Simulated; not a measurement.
**TcNi (P-6m2): equation of state with a fit from a Python script**

Where is the equilibrium volume of TcNi (P-6m2), and how stiff is it? A script is to give an equation of state with a fit; the system is TcNi (P-6m2).

All numbers are computed with an electronic-structure code through its Python package. Level of theory: DFT r2SCAN, plane waves, PAW.

## Step 1: The system

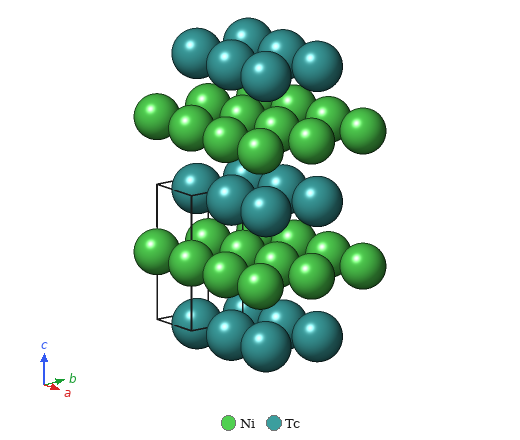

The starting structure, viewed slightly off an axis; nickel green, technetium teal. 3×2×2 cells are drawn. Atoms on cell faces are repeated.

The script holds or builds the structure itself.

## Step 2: The code

eos_tcni.py

```python
'''Energy against volume for TcNi, with a fit.'''

import warnings

import dft as az
from ase.eos import EquationOfState
from ase.units import GPa
import numpy as np

FILLING = 'fermi_dirac'
WIDTH_EV = 0.1
KMESH = (12, 12, 7)

vectors0 = np.array([
    [2.65416, 0.0, 0.0],
    [-1.32708, 2.29857, 0.0],
    [0.0, 0.0, 4.20092],
])
sites = [
    ('Ni', (0.0, 0.0, 0.5), 2.0),
    ('Tc', (2 / 3, 1 / 3, 0.0), 0.0),
]


def build(cell):
    crystal = az.Crystal(lattice=az.Lattice.of(cell))
    for symbol, position, moment in sites:
        crystal = crystal.atom(symbol, position, moment=moment or None)
    return crystal

warnings.simplefilter('ignore', az.DeckWarning)

# scale the volume, keep shape and fractions
volumes, energies, pressures = [], [], []
for scale in np.linspace(0.95, 1.07, 5):
    cell = vectors0 * scale ** (1 / 3)
    calc = (
        build(cell).calculation()
        .functional(az.Functional.R2SCAN)
        .basis(24 * az.Ha)
        .occupations(FILLING, width=WIDTH_EV)
        .spin(az.SpinTreatment.COLLINEAR)
        .kpoints(*KMESH)
        .stress()  # positive in compression
    )
    report = calc.run(threads=1, backend='cpu').report
    volumes.append(abs(np.linalg.det(cell)) / len(sites))
    energies.append(report['free_energy_ev'] / len(sites))
    pressures.append(np.trace(report['stress_gpa']) / 3)
    print(f'V = {volumes[-1]:8.4f} A^3/atom  F = {energies[-1]:.5f} eV/atom  P = {pressures[-1]:8.3f} GPa')

eos = EquationOfState(volumes, energies, eos='murnaghan')
v0, e0, bulk = eos.fit()
print(f'V0 = {v0:.4f} A^3/atom, E0 = {e0:.5f} eV/atom, B = {bulk / GPa:.1f} GPa')
```

## Step 3: Running it

Run with:

```
$ python eos_tcni.py
```

Log:

```text
RunWarning: the starting moments were not kept: the SCF closed with an absolute magnetisation of 2.1e-5 μB, where they sum to 2 μB in size (1 site). That is at most 0.1 of that sum. Measured as dr2_m measures the in/out step, that magnetisation stands 5.0e-10 eV from none, at or under the dr2_threshold of 1.0e-7 eV: it is no larger than a step whose dr2_m would equal this threshold. The system [...]
V =  12.1737 A^3/atom  F = -5627.35738 eV/atom  P =    6.673 GPa
V =  12.5581 A^3/atom  F = -5627.36249 eV/atom  P =   -2.167 GPa
V =  12.9426 A^3/atom  F = -5627.34811 eV/atom  P =   -9.600 GPa
V =  13.3270 A^3/atom  F = -5627.31737 eV/atom  P =  -15.839 GPa
V =  13.7114 A^3/atom  F = -5627.27291 eV/atom  P =  -21.064 GPa
V0 = 12.4572 A^3/atom, E0 = -5627.36318 eV/atom, B = 275.2 GPa
```

(Warnings from the package without file and line, shortened, repeats left out.)

It took 15 min on 1 thread of Arm Neoverse V2, shared host; peak memory 0.63 GiB.

## Step 4: The engine's runs

One row for each of the 5 runs:

| run | volume (Å³/atom) | energy from run 2 (meV/atom) | pressure (GPa) | SCF cycles | CPU time (s) |
| --- | --- | --- | --- | --- | --- |
| 1 | 12.174 | 5.10 | 6.67 | 53 | 150 |
| 2 | 12.558 | 0.00 | -2.17 | 57 | 170 |
| 3 | 12.943 | 14.38 | -9.60 | 58 | 170 |
| 4 | 13.327 | 45.11 | -15.84 | 66 | 200 |
| 5 | 13.711 | 89.57 | -21.06 | 78 | 230 |

Energies are free energies F = E - TS of the smeared occupations. 

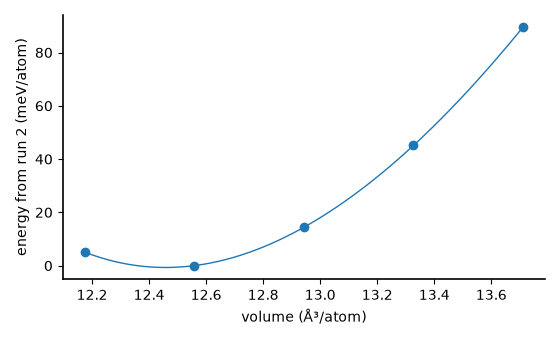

Energy against volume; the line is a third-order Birch-Murnaghan fit.

## Step 5: What came out

| quantity | value |
| --- | --- |
| runs compared | 5 |
| range of energy | 89.57 meV/atom |
| lowest point, volume (Å³/atom) | 12.558 |
| equilibrium volume (fit) | 12.46 Å³/atom |
| bulk modulus (fit) | 275 GPa |

A third-order Birch-Murnaghan fit through the 5 points has its minimum at 12.46 Å³ an atom, 2.8 % below the typed cell, with a bulk modulus of 275 GPa and dB/dP = 4.7. From that minimum the energy rises by 5.8 meV an atom on the compressed side and 90.3 meV on the expanded side. The window is off centre, so dB/dP is rough. What to keep in mind:
- The SCF didn't keep the moments it started from (some shrank, vanished or turned); what is printed is the state reached.
- Shape and fractional positions are held along the curve, so the bulk modulus is an upper value where they are free to relax.
- For a metal this k-point mesh is coarse: on a finer one energies can move by several to tens of meV an atom and pressures by half a GPa or more, differences at one mesh by less.
- Pressure is positive in compression.
- r2SCAN tends to overestimate the moments of itinerant magnets.
- The structure comes from a database of computed cells and needn't be a stable or known phase.
- The script silences the warnings on its input, which a real study should read. The starting moments were not kept in at least one run, so it stands on a weaker or other magnetic state than the one typed.
